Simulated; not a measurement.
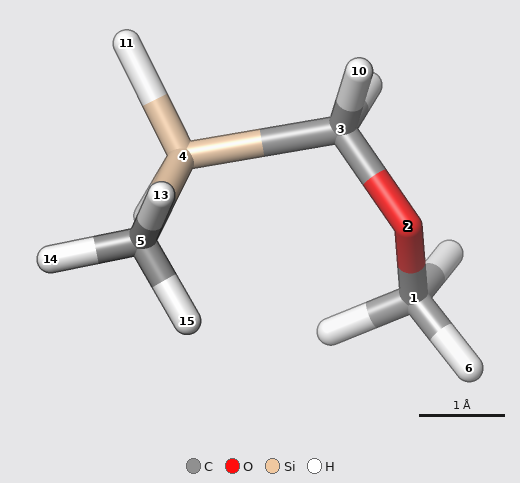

**Figure 1.** The structure (stick view, seen at a tilt; atoms are numbered from 1 in the order of the input).

Run report: C3H10OSi, single-point calculation

System: C3H10OSi.
Method: RKS B3LYP5/STO-3G.

The geometry comes from this level: PBE0-D4/def2-TZVP. Figures and captions count atoms from 1; the log counts them from 0 in places.

**Input**
```yaml
crystal:
  periodic: [false, false, false]
  atoms:
    - {symbol: C, position_ang: [-0.741050, 0.180053, 2.011658]}
    - {symbol: O, position_ang: [0.324192, 0.786043, 1.334992]}
    - {symbol: C, position_ang: [1.104388, -0.134110, 0.595648]}
    - {symbol: Si, position_ang: [0.287445, -0.763796, -1.003091]}
    - {symbol: C, position_ang: [-0.362873, 0.676531, -1.999046]}
    - {symbol: H, position_ang: [-1.257530, 0.960098, 2.571709]}
    - {symbol: H, position_ang: [-1.455512, -0.293765, 1.324418]}
    - {symbol: H, position_ang: [-0.385389, -0.587154, 2.714303]}
    - {symbol: H, position_ang: [1.420624, -0.976350, 1.231484]}
    - {symbol: H, position_ang: [2.018060, 0.399271, 0.312891]}
    - {symbol: H, position_ang: [1.334730, -1.514042, -1.754311]}
    - {symbol: H, position_ang: [-0.817575, -1.721115, -0.710522]}
    - {symbol: H, position_ang: [0.449523, 1.350630, -2.280530]}
    - {symbol: H, position_ang: [-0.858501, 0.338158, -2.911357]}
    - {symbol: H, position_ang: [-1.082433, 1.248647, -1.408847]}
basis:
  gaussian: {orbitals: STO-3G}
hamiltonian: {xc: {name: B3LYP5}}
output: {forces: true}
```

Hardware: 4 threads of Intel Xeon @ 2.80GHz, 23 GiB of memory available, shared host.

Launch command:
```bash
dft run in.yaml --threads 4 --pin off --events-out ev --progress --plain --max-ram 10444MiB
```

**Log**
```
Functional definition: B3LYP5
  name "B3LYP5"
  cite "Stephens, Devlin, Chabalowski & Frisch, J. Phys. Chem. 98, 11623 (1994) doi:10.1021/j100096a001"
  cite "Becke, Phys. Rev. A 38, 3098 (1988) doi:10.1103/PhysRevA.38.3098"
  cite "Lee, Yang & Parr, Phys. Rev. B 37, 785 (1988) doi:10.1103/PhysRevB.37.785"
  cite "Vosko, Wilk & Nusair, Can. J. Phys. 58, 1200 (1980) doi:10.1139/p80-159"
  parameter a0 = 0.2
  parameter ax = 0.72
  parameter ac = 0.81
  exchange = (1 - a0 - ax)*slater_x + ax*b88_x + a0*exact_x
  correlation = (1 - ac)*vwn5_c + ac*lyp_c
526 factors; integrals over basis functions are off by at most 4.0e-5 eV
mean field evaluation 1: about -13034.7497 eV, gradient 1.9e1 eV
mean field evaluation 2: about -13035.0426 eV, gradient 1.7e1 eV
mean field evaluation 4: about -13035.8567 eV, gradient 4.3e-1 eV
mean field evaluation 8: about -13035.7978 eV, gradient 3.5e-2 eV
mean field -13035.79781671 eV, -479.0567337830 hartree, gradient 5.6e-6 eV, S^2 0.000000; 0 other end points of the search recorded, 0 dependent functions left out
the calculation of the forces begins
reference -13035.79802965 eV, -479.0567416083 hartree; 25, 25 occupied and 14, 14 virtual orbitals, 526 factors
Total energy: -13035.79802965 eV, -479.0567416083 hartree
Atom 0 at    -0.741050     0.180053     2.011658 Å, force    -0.895190    -1.145981     0.512142 eV/Å
Atom 1 at     0.324192     0.786043     1.334992 Å, force     0.930229     3.478674     0.101768 eV/Å
Atom 2 at     1.104388    -0.134110     0.595648 Å, force     0.317539    -1.474763    -0.970942 eV/Å
Atom 3 at     0.287445    -0.763796    -1.003091 Å, force     0.074790    -1.677251    -0.489320 eV/Å
Atom 4 at    -0.362873     0.676531    -1.999046 Å, force     0.097307    -0.109134     0.095532 eV/Å
Atom 5 at    -1.257530     0.960098     2.571709 Å, force    -0.362969     0.469206     0.373456 eV/Å
Atom 6 at    -1.455512    -0.293765     1.324418 Å, force    -0.590183    -0.361007    -0.234891 eV/Å
Atom 7 at    -0.385389    -0.587154     2.714303 Å, force    -0.045975    -0.529142     0.500701 eV/Å
Atom 8 at     1.420624    -0.976350     1.231484 Å, force     0.200754    -0.488017     0.166301 eV/Å
Atom 9 at     2.018060     0.399271     0.312891 Å, force     0.433967     0.328495    -0.065788 eV/Å
Atom 10 at     1.334730    -1.514042    -1.754311 Å, force    -0.759582     0.551600     0.436288 eV/Å
Atom 11 at    -0.817575    -1.721115    -0.710522 Å, force     0.759540     0.688470    -0.189257 eV/Å
Atom 12 at     0.449523     1.350630    -2.280530 Å, force     0.097032     0.145091    -0.091414 eV/Å
Atom 13 at    -0.858501     0.338158    -2.911357 Å, force    -0.107583    -0.015620    -0.186068 eV/Å
Atom 14 at    -1.082433     1.248647    -1.408847 Å, force    -0.149678     0.139379     0.041491 eV/Å
Dipole moment:    -0.046011    -0.176302    -0.029504 e Å
```

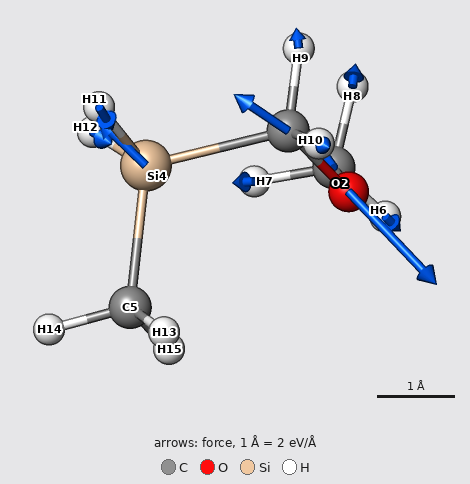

**Figure 2.** Forces on the atoms as blue arrows (ball-and-stick view, seen at a tilt; atoms are numbered from 1 in the order of the input); the smallest are left out. The largest act on O2 (3.60 eV/Å); C3 (1.79 eV/Å); Si4 (1.75 eV/Å); C1 (1.54 eV/Å). The geometry is not a stationary point of this energy.

**Key numbers**

```csv
quantity,value
outcome,converged
total energy,−13035.7980 eV
SCF solution under orbital rotations,stable
largest force (length of the vector),3.602 eV/Å
dipole moment,0.89 D
wall time,1.1 s (CPU time 3.6 s)
peak memory,0.11 GiB
```
